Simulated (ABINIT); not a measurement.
## KI (Pm-3m): a self-consistent loop beyond G0W0, cycle by cycle

Aim: iterate the self-energy on KI (Pm-3m) and follow the gap from cycle to cycle.

Main program and level: ABINIT 10.8.3; LDA and many-body steps on it, plane waves.

**1. The structure**

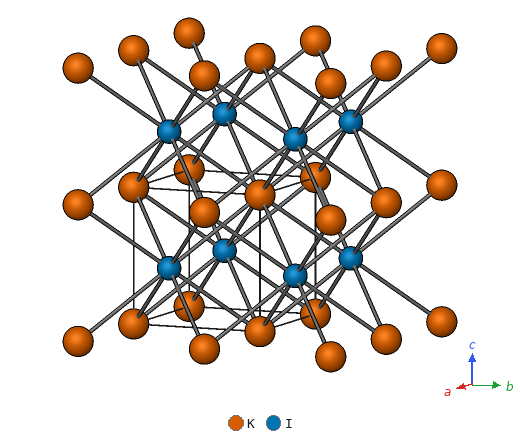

The cell as given, slightly off an axis (potassium orange, iodine blue). 2×2×2 cells are drawn. Some periodic images of atoms are drawn too.

The cell and positions are those that the Materials Project relaxed with its own functionals (PBE, PBE+U or r2SCAN), kept fixed. This is not the form that KI usually takes at ambient conditions. Spin-orbit coupling is left out unless a step names it.

**2. Empty states on the mesh, 2×2×2 mesh, 44 bands**

This step: ABINIT 10.8.3; DFT, LDA, plane waves, norm-conserving pseudopotentials.

The sums over transitions need many empty states on a uniform mesh; this step solves for them.

run.abi

```
acell 3*1.0 Angstrom
rprim 
  4.291196660000 0.000000000000 0.000000000000
  0.000000000000 4.291196660000 0.000000000000
  0.000000000000 0.000000000000 4.291196660000
ntypat 2
znucl 19 53
natom 2
typat 1 2
xred 
  0.000000000000 0.000000000000 0.000000000000
  0.500000000000 0.500000000000 0.500000000000
pp_dirpath "pseudos"
pseudos "K.upf, I.upf"
ecut 32
ngkpt 2 2 2
nshiftk 1
shiftk 0 0 0
kptopt 1
chksymbreak 0
iscf -2
irdden 1
istwfk *1
nband 44
nbdbuf 4
tolwfr 1e-09
nstep 60
prtvol 0
indata_prefix "in"
outdata_prefix "out"
tmpdata_prefix "tmp"
```

Run with:

```
$ OMP_NUM_THREADS=1 mpirun -n 4 abinit run.abi > log
```

Numbers of over 12 decimals in the logs are rounded to 6 here.

What it wrote:

```text
.Version 10.8.3 of ABINIT. v10.8.2 released Aug 2026.

 Symmetries : space group Pm -3 m (#221); Bravais cP (primitive cubic)
[... echo of the input left out ...]
== DATASET  1 ==================================================================
-   mpi_nproc: 4, omp_nthreads: 1 (-1 if OMP is not activated)

--- !DatasetInfo
iteration_state: {dtset: 1, }
dimensions: {natom: 2, nkpt: 4, mband: 44, nsppol: 1, nspinor: 1, nspden: 1, mpw: 4636, }
cutoff_energies: {ecut:  32.0, pawecutdg:  -1.0, }
[...]
0.56081    0.69060    0.71541    0.71541    0.75086    0.89210    0.89210    0.89210
   0.98097    0.98097    0.98097    1.02836    1.02836    1.02836    1.04899    1.04899
   1.06195    1.20944    1.20944    1.21073
 prteigrs : prtvol=0 or 1, do not print more k-points.

== END DATASET(S) ==============================================================
================================================================================

 -outvars: echo values of variables after computation  --------
            nband          44
             nkpt           4
          spgroup         221
 [... the other variables as echoed above ...]

 Calculation completed.
```

Elapsed: 6.1 s, on 4 MPI ranks of Arm Neoverse V2, shared host; peak memory 0.27 GiB.

This step gave:

```yaml
gap: 2.984 eV
k_of_the_valence_top: 0.5, 0.5, 0
k_of_the_conduction_bottom: 0, 0, 0
least_direct_gap: 3.352 eV
k_points_computed: 4
lowest_point_of_the_top_converged_band_above_the_valence_top: 27.23 eV
```

On this mesh the gap is 2.984 eV.

The density comes from a self-consistent run that is not shown.

**3. Screening, 2×2×2 mesh, 40 bands, screening to 87.1 eV**

The RPA dielectric matrix is built and inverted for each q.

This step: RPA screening on LDA, plane waves, norm-conserving pseudopotentials.

Edit run.abi of step 2 so:

```diff
@@ -20,10 +20,11 @@
 chksymbreak 0
-iscf -2
-irdden 1
 istwfk *1
-nband 44
-nbdbuf 4
-tolwfr 1e-09
-nstep 60
-prtvol 0
+occopt 1
+irdwfk 1
+optdriver 3
+nband 40
+ecuteps 3.2
+inclvkb 2
+awtr 1
+symchi 1
 indata_prefix "in"
```

What it wrote:

```text
.Version 10.8.3 of ABINIT. v10.8.2 released Aug 2026.

 Symmetries : space group Pm -3 m (#221); Bravais cP (primitive cubic)
[... echo of the input left out ...]
== DATASET  1 ==================================================================
-   mpi_nproc: 4, omp_nthreads: 1 (-1 if OMP is not activated)

--- !DatasetInfo
iteration_state: {dtset: 1, }
dimensions: {natom: 2, nkpt: 4, mband: 40, nsppol: 1, nspinor: 1, nspden: 1, mpw: 4636, }
cutoff_energies: {ecut:  32.0, pawecutdg:  -1.0, }
electrons: {nelect:   1.60000000E+01, charge:   0.00000000E+00, occopt:   1.00000000E+00, tsmear:   1.00000000E-02, }

 SCREENING: Calculation of the susceptibility and dielectric matrices

 Based on a program developped by R.W. Godby, V. Olevano, G. Onida, and L. Reining.
 Incorporated in ABINIT by V. Olevano, G.-M. Rignanese, and M. Torrent.
.Using double precision arithmetic ; gwpc =  8

[... cell and pseudopotentials left out ...]
--------------------------------------------------------------------------------

 ==== K-mesh for the wavefunctions ====
 Number of points in the irreducible wedge :     4
[... list of points left out ...]
 Together with 48 symmetry operations and time-reversal symmetry
 yields     8 points in the full Brillouin Zone.

 ==== Q-mesh for the screening function ====
 Number of points in the irreducible wedge :     4
[... list of points left out ...]
 Together with 48 symmetry operations and time-reversal symmetry
 yields     8 points in the full Brillouin Zone.

 setmesh: FFT mesh size selected  =    27x   27x   27
          total number of points  =        19683

 vcoul_init : cutoff-mode = AUXILIARY_FUNCTION
 q-points for optical limit:   1
     1)      0.000010    0.000020    0.000030

- screening: taking advantage of time-reversal symmetry
- Maximum band index for partially occupied states nbvw = 8
- Remaining bands to be divided among processors   nbcw = 32
- Number of bands treated by each node ~8

 Number of electrons calculated from density =   16.0000; Expected =   16.0000
 average of density, n =  0.030005
 r_s =    1.9964
 omega_plasma =   16.7090 [eV]

 calculating chi0 at frequencies [eV] :
  1    0.000000E+00    0.000000E+00
  2    0.000000E+00    1.670897E+01

--------------------------------------------------------------------------------
  q-point number  1        q = ( 0.000000, 0.000000, 0.000000) [r.l.u.]
--------------------------------------------------------------------------------
[... chi0 elements left out ...]
 For q-point:  0.000010 0.000020 0.000030
  dielectric constant =   4.7943
  dielectric constant without local fields =   5.7419

  Average fulfillment of the sum rule on Im[epsilon] for q-point    1 :     56.13  [%]
[... wings left out ...]
  q-point number  2        q = ( 0.500000, 0.000000, 0.000000) [r.l.u.]
--------------------------------------------------------------------------------
[... chi0 elements left out ...]
  Average fulfillment of the sum rule on Im[epsilon] for q-point    2 :     69.69  [%]

 [... 2 further q-points ...]
```

It took 2.6 s on 4 MPI ranks; peak memory 0.12 GiB.

This step gave:

```yaml
eps_infinity_with_local_fields_on_this_mesh_along_the_program_s_q_direction: 4.794
the_same_without_local_fields: 5.742
plasma_frequency: 16.71 eV
plane_waves_in_the_screening_matrix: 147
```

Local fields lower ε∞ by 17 %. On a Γ-centred mesh this coarse the value itself is usually too large, while a short band sum pulls it down.

**4. G0W0**

The self-energy is evaluated for the states that the input lists, and the levels follow from it, in one-shot runs by the linearised quasiparticle equation.

This step: G0W0 on LDA, plane waves, norm-conserving pseudopotentials.

Edit run.abi of step 3 so:

```diff
@@ -23,8 +23,17 @@
 irdwfk 1
-optdriver 3
+optdriver 4
 nband 40
+gwcalctyp 0
+ecutsigx 32
+symsigma 1
+nkptgw 2
+kptgw 
+  0.5000000000 0.5000000000 0.0000000000
+  0.0000000000 0.0000000000 0.0000000000
+bdgw 
+  6 10
+  6 11
 ecuteps 3.2
-inclvkb 2
-awtr 1
-symchi 1
+irdscr 1
+ppmodel 1
 indata_prefix "in"
```

What it wrote:

```text
.Version 10.8.3 of ABINIT. v10.8.2 released Aug 2026.

 Symmetries : space group Pm -3 m (#221); Bravais cP (primitive cubic)
[... echo of the input left out ...]
== DATASET  1 ==================================================================
-   mpi_nproc: 4, omp_nthreads: 1 (-1 if OMP is not activated)

--- !DatasetInfo
iteration_state: {dtset: 1, }
dimensions: {natom: 2, nkpt: 4, mband: 40, nsppol: 1, nspinor: 1, nspden: 1, mpw: 4636, }
cutoff_energies: {ecut:  32.0, pawecutdg:  -1.0, }
electrons: {nelect:   1.60000000E+01, charge:   0.00000000E+00, occopt:   1.00000000E+00, tsmear:   1.00000000E-02, }

 SIGMA: Calculation of the GW corrections

 Based on a program developped by R.W. Godby, V. Olevano, G. Onida, and L. Reining.
 Incorporated in ABINIT by V. Olevano, G.-M. Rignanese, and M. Torrent.
.Using double precision arithmetic ; gwpc =  8

[... cell and pseudopotentials left out ...]
--------------------------------------------------------------------------------

 ==== K-mesh for the wavefunctions ====
 Number of points in the irreducible wedge :     4
[... list of points left out ...]
 Together with 48 symmetry operations and time-reversal symmetry
 yields     8 points in the full Brillouin Zone.

 ==== Q-mesh for screening function ====
 Number of points in the irreducible wedge :     4
[... list of points left out ...]
 Together with 48 symmetry operations and time-reversal symmetry
 yields     8 points in the full Brillouin Zone.

 vcoul_init : cutoff-mode = AUXILIARY_FUNCTION
 q-points for optical limit:   1
     1)      0.000010    0.000020    0.000030
 setmesh: FFT mesh size selected  =    45x   45x   45
          total number of points  =        91125

 Number of electrons calculated from density =   16.0000; Expected =   16.0000
 average of density, n =  0.030005
 r_s =    1.9964
 omega_plasma =   16.7090 [eV]

 === KS Band Gaps ===
  >>>> For spin  1
   Minimum direct gap =   3.3522 [eV], located at k-point      :   0.0000  0.0000  0.0000
   Fundamental gap    =   2.9838 [eV], Top of valence bands at :   0.5000  0.5000  0.0000
                                       Bottom of conduction at :   0.0000  0.0000  0.0000
 SIGMA fundamental parameters:
 PLASMON POLE MODEL  1
 number of plane-waves for SigmaX                 4625
 number of plane-waves for SigmaC and W            147
 number of plane-waves for wavefunctions          4625
 number of bands                                    40
 number of independent spin polarizations            1
 number of spinorial components                      1
 number of k-points in IBZ                           4
 number of q-points in IBZ                           4
 number of symmetry operations                      48
 number of k-points in BZ                            8
 number of q-points in BZ                            8
 number of frequencies for dSigma/dE                 9
 frequency step for dSigma/dE [eV]                0.25
 number of omega for Sigma on real axis              0
 max omega for Sigma on real axis  [eV]           0.00
 zcut for avoiding poles [eV]                     0.10

 EPSILON^-1 parameters (SCR file):
 dimension of the eps^-1 matrix on file            147
 dimension of the eps^-1 matrix used               147
 number of plane-waves for wavefunctions          4625
 number of bands                                    40
 number of q-points in IBZ                           4
 number of frequencies                               2
 number of real frequencies                          1
 number of imag frequencies                          1

 matrix elements of self-energy operator (all in [eV])

 Perturbative Calculation

--- !SelfEnergy_ee
iteration_state: {dtset: 1, }
kpoint     : [   0.500,    0.500,    0.000, ]
spin       : 1
KS_gap     :    3.663
QP_gap     :    5.444
Delta_QP_KS:    1.781
data: !SigmaeeData |
     Band     E0 <VxcDFT>   SigX SigC(E0)      Z dSigC/dE  Sig(E)    E-E0       E
        6  -0.429 -10.326 -13.514   2.189   0.801  -0.249 -11.125  -0.799  -1.228
        7  -0.429 -10.326 -13.514   2.189   0.801  -0.249 -11.125  -0.799  -1.228
        8   1.313 -11.349 -14.380   2.272   0.807  -0.239 -11.961  -0.613   0.700
        9   4.976  -7.412  -3.047  -2.964   0.834  -0.199  -6.243   1.169   6.144
       10   6.804  -8.569  -3.617  -2.993   0.832  -0.201  -6.939   1.630   8.434

--- !SelfEnergy_ee
iteration_state: {dtset: 1, }
kpoint     : [   0.000,    0.000,    0.000, ]
spin       : 1
KS_gap     :    3.352
QP_gap     :    5.199
Delta_QP_KS:    1.847
data: !SigmaeeData |
     Band     E0 <VxcDFT>   SigX SigC(E0)      Z dSigC/dE  Sig(E)    E-E0       E
        6   0.944 -11.106 -14.169   2.241   0.806  -0.241 -11.769  -0.663   0.282
        7   0.944 -11.106 -14.169   2.241   0.806  -0.241 -11.769  -0.663   0.282
        8   0.944 -11.106 -14.169   2.241   0.806  -0.241 -11.769  -0.663   0.282
        9   4.297  -7.545  -3.043  -3.083   0.835  -0.198  -6.361   1.184   5.481
       10   5.876  -7.801  -3.166  -2.968   0.833  -0.201  -6.413   1.389   7.264
       11   5.876  -7.801  -3.166  -2.968   0.833  -0.201  -6.413   1.389   7.264

== END DATASET(S) ==============================================================
================================================================================

 -outvars: echo values of variables after computation  --------
           etotal      0.0000000000E+00
            nband          40
             nkpt           4
          spgroup         221
 [... the other variables as echoed above ...]

 Calculation completed.
```

Wall time 2.8 s (4 MPI ranks); peak memory 0.16 GiB; 11 s of CPU time.

Numbers from this step:

- G0W0 gap on the points computed: 4.781 eV
- starting gap on the mesh: 2.984 eV
- k of the valence top: 0.5, 0.5, 0
- k of the conduction bottom: 0, 0, 0
- Z at the valence top: 0.807
- Z at the conduction bottom: 0.835
- least direct G0W0 gap on the computed points: 5.199 eV

The gap on the mesh goes from 2.98 eV to 4.78 eV, a correction of +1.80 eV.

**5. QSGW, cycle 1**

This step: QSGW on LDA, plane waves, norm-conserving pseudopotentials.

Edit run.abi of step 4 so:

```diff
@@ -25,12 +25,16 @@
 nband 40
-gwcalctyp 0
+gwcalctyp 28
 ecutsigx 32
-symsigma 1
-nkptgw 2
+symsigma 0
+nkptgw 4
 kptgw 
+  0.0000000000 0.0000000000 0.0000000000
+  0.5000000000 0.0000000000 0.0000000000
   0.5000000000 0.5000000000 0.0000000000
-  0.0000000000 0.0000000000 0.0000000000
+  0.5000000000 0.5000000000 0.5000000000
 bdgw 
-  6 10
-  6 11
+  1 14
+  1 14
+  1 14
+  1 14
 ecuteps 3.2
@@ -38,2 +42,3 @@
 ppmodel 1
+rhoqpmix 0.3
 indata_prefix "in"
```

What it wrote:

```text
.Version 10.8.3 of ABINIT. v10.8.2 released Aug 2026.

 Symmetries : space group Pm -3 m (#221); Bravais cP (primitive cubic)
[... echo of the input left out ...]
== DATASET  1 ==================================================================
-   mpi_nproc: 4, omp_nthreads: 1 (-1 if OMP is not activated)

--- !DatasetInfo
iteration_state: {dtset: 1, }
dimensions: {natom: 2, nkpt: 4, mband: 40, nsppol: 1, nspinor: 1, nspden: 1, mpw: 4636, }
cutoff_energies: {ecut:  32.0, pawecutdg:  -1.0, }
electrons: {nelect:   1.60000000E+01, charge:   0.00000000E+00, occopt:   1.00000000E+00, tsmear:   1.00000000E-02, }

 SIGMA: Calculation of the GW corrections

 Based on a program developped by R.W. Godby, V. Olevano, G. Onida, and L. Reining.
 Incorporated in ABINIT by V. Olevano, G.-M. Rignanese, and M. Torrent.
.Using double precision arithmetic ; gwpc =  8

[... cell and pseudopotentials left out ...]
--------------------------------------------------------------------------------

 ==== K-mesh for the wavefunctions ====
 Number of points in the irreducible wedge :     4
[... list of points left out ...]
 Together with 48 symmetry operations and time-reversal symmetry
 yields     8 points in the full Brillouin Zone.

 ==== Q-mesh for screening function ====
 Number of points in the irreducible wedge :     4
[... list of points left out ...]
 Together with 48 symmetry operations and time-reversal symmetry
 yields     8 points in the full Brillouin Zone.

 vcoul_init : cutoff-mode = AUXILIARY_FUNCTION
 q-points for optical limit:   1
     1)      0.000010    0.000020    0.000030
 setmesh: FFT mesh size selected  =    45x   45x   45
          total number of points  =        91125

 Number of electrons calculated from density =   16.0000; Expected =   16.0000
[...]
kpoint     : [   0.500,    0.500,    0.000, ]
spin       : 1
KS_gap     :    3.663
QP_gap     :    5.823
Delta_QP_KS:    2.160
data: !SigmaeeData |
     Band     E_DFT   <VxcDFT>   E(N-1)  <Hhartree>   SigX  SigC[E(N-1)]    Z     dSigC/dE  Sig[E(N)]  DeltaE  E(N)_pert E(N)_diago
[...]
--- !SelfEnergy_ee
iteration_state: {dtset: 1, }
kpoint     : [   0.500,    0.500,    0.500, ]
spin       : 1
KS_gap     :    7.112
QP_gap     :    9.402
Delta_QP_KS:    2.290
data: !SigmaeeData |
     Band     E_DFT   <VxcDFT>   E(N-1)  <Hhartree>   SigX  SigC[E(N-1)]    Z     dSigC/dE  Sig[E(N)]  DeltaE  E(N)_pert E(N)_diago
[...]
13     9.950   -12.058     9.950    22.008    -5.715    -3.089     1.000     0.000    -8.804     3.254    13.204    13.205
       14     9.950   -12.058     9.950    22.008    -5.715    -3.092     1.000     0.000    -8.807     3.251    13.200    13.206

 New Fermi energy :        1.153492E-01 Ha ,    3.138811E+00 eV
 New Exchange energy :    -6.036874E+00 Ha ,   -1.642717E+02 eV

 === QP Band Gaps ===
  >>>> For spin  1
   Minimum direct gap =   5.5885 [eV], located at k-point      :   0.0000  0.0000  0.0000
   Fundamental gap    =   5.1699 [eV], Top of valence bands at :   0.5000  0.5000  0.0000
                                       Bottom of conduction at :   0.0000  0.0000  0.0000

 writing QP data on file : out_QPS

 Convergence of QP corrections
 >>>>> For spin  1 <<<<<
.  kptgw no:  1; Maximum DeltaE = (   6.558   0.112) for band index:  1
.  kptgw no:  2; Maximum DeltaE = (   7.150   0.158) for band index:  1
.  kptgw no:  3; Maximum DeltaE = (   6.645   0.139) for band index:  1
.  kptgw no:  4; Maximum DeltaE = (   6.350   0.166) for band index:  1

== END DATASET(S) ==============================================================
================================================================================

 -outvars: echo values of variables after computation  --------
           etotal      0.0000000000E+00
            nband          40
             nkpt           4
          spgroup         221
 [... the other variables as echoed above ...]

 Calculation completed.
```

Wall time 5.3 s (4 MPI ranks); peak memory 0.89 GiB.

This step gave:

| Property | Result |
| --- | --- |
| quasiparticle gap on the mesh | 5.17 eV |
| gap of the density functional on the mesh | 2.984 eV |
| k of the valence top | 0.5, 0.5, 0 |
| k of the conduction bottom | 0, 0, 0 |
| Z at the valence top | 1 |
| Z at the conduction bottom | 1 |
| least direct quasiparticle gap on the computed points | 5.589 eV |

Against G0W0 in ABINIT (2×2×2 mesh, 40 bands, screening to 87.1 eV, Godby-Needs plasmon pole), the gap moves by +0.389 eV.

(Part 1 of 3 ends here.)

[Paths, hosts, dates, memory and timing lines, banners, echoed tables and standing remarks are left out of the program output.]

[Logs are printed without paths, hosts, clocks, repeated set-up lines and the standing remarks that a program may print on its own settings, such as how far it seeks lower states.]

[Runs of the session that timed out or met a known fault of the program may be left out.]

[Hosts, paths, dates, database ids (printed as entryN), source tags and the programs' standing remarks are cut or masked in the printed files.]

[G0W0 gaps are taken among the corrected bands and points alone; a level outside them can change the order at an edge.]

[Where the unnamed code stands beside ABINIT at settings called matched, ABINIT's density can come from a denser mesh and the files from another edition; pairs whose starting gaps differed by over 0.03 eV were left out, so agreement reads better than it is.]
